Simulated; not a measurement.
# CaO: band edges and thermopower

Lime (CaO) in the cubic space group Fm3̄m, with a = 4.813 Å. Bands from the unnamed code (PBE, 18 × 18 × 18 k-points) were interpolated to a fine mesh. The curves assume rigid bands and one relaxation time τ for all carriers. The run uses the measured cell.

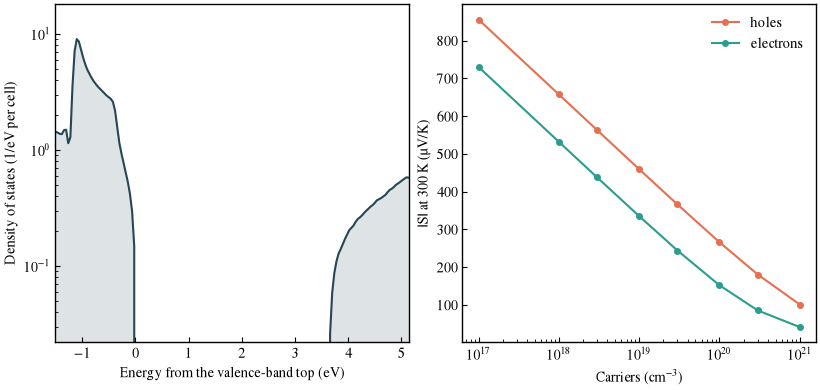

The computed gap is 3.66 eV; gaps from PBE are as a rule too small. Within 0.3 eV of the edges of the gap the cell has 0.17 states below and 0.034 above, both spins counted. Where an edge holds more states, the same number of carriers leaves the Fermi level further out of the band, so |S| is larger for holes: 266 against 152 µV/K for electrons at 10²⁰ cm⁻³.

Wall times in the study that this comes from, which may hold more runs than are used here (unnamed code, PBE, CaO, 2 atoms, cutoff 420 eV), all on 4 threads of Arm Neoverse V2, shared host:

| run | k-mesh | dense mesh | wall time |
| --- | --- | --- | --- |
| SCF | 6×6×6 | – | 0.23 s |
| SCF | 8×8×8 | – | 0.35 s |
| SCF, dense-mesh levels and bands, from a saved state | 8×8×8 | 18×18×18 | 0.9 s |
| SCF and states at listed k-points, from a saved state | 8×8×8 | – | 0.73 s |

Each time is that of one step. Some steps read the files of earlier runs, which need not all be listed here.
